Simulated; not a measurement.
# Which magnetic order has the lowest energy in Tl₂NiF₄?

Tl₂NiF₄, tetragonal, space group I4/mmm (No. 139); a = 4.052 Å and c = 13.887 Å. Several collinear patterns were run to self-consistency, and a Heisenberg model was made from the exchange couplings of one of them. Level: PBEsol+U, with U = 6 eV on Ni d.

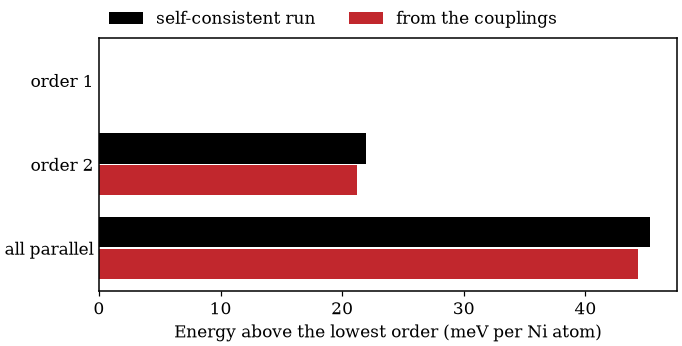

The table tells how many Ni neighbours at a given distance are antiparallel, for the strongest couplings that tell these orders apart (J in meV). Turning one neighbour from parallel to antiparallel adds 2J to the energy per atom.

| order | of 4 at 4.05 Å (J = −5.54) | of 4 at 5.73 Å (J = −0.12) | self-consistent (meV) | from couplings (meV) |
| --- | --- | --- | --- | --- |
| order 1 | 4 | 0 | 0.00 | 0.00 |
| order 2 | 2 | 4 | 21.9 | 21.2 |
| all parallel | 0 | 0 | 45.3 | 44.3 |

Of the three collinear orders, order 1 is lowest, 21.9 meV under order 2. By the couplings that comes mainly from the neighbours at 4.05 Å, of which 4 point the other way in order 1 and 2 in order 2. The parallel order costs the most, 45.3 meV. Other patterns weren't tried. The couplings were taken from small rotations of the moments in the lowest state alone, yet they place the other orders to within 0.98 meV. This is the order of the calculation; it isn't set against experiment here. The cell is a computed one from the Materials Project, not a measured one.

Run times and hardware (PBEsol+U, spin-polarised, Tl2NiF4, cutoff 420 eV), all on 4 threads of Intel Xeon Platinum 8488C (Sapphire Rapids), shared host:

| run | atoms | k-mesh | wall time |
| --- | --- | --- | --- |
| SCF | 7 | 8×8×8 | 20 s |
| SCF | 14 | 8×8×4 | 18 s |
| SCF | 14 | 8×4×8 | 24 s |
| SCF, exchange couplings and bands, from a saved state | 14 | 8×8×4 | 18 min |

Each time is that of one step. Some steps read the files of earlier runs, which need not all be listed here.
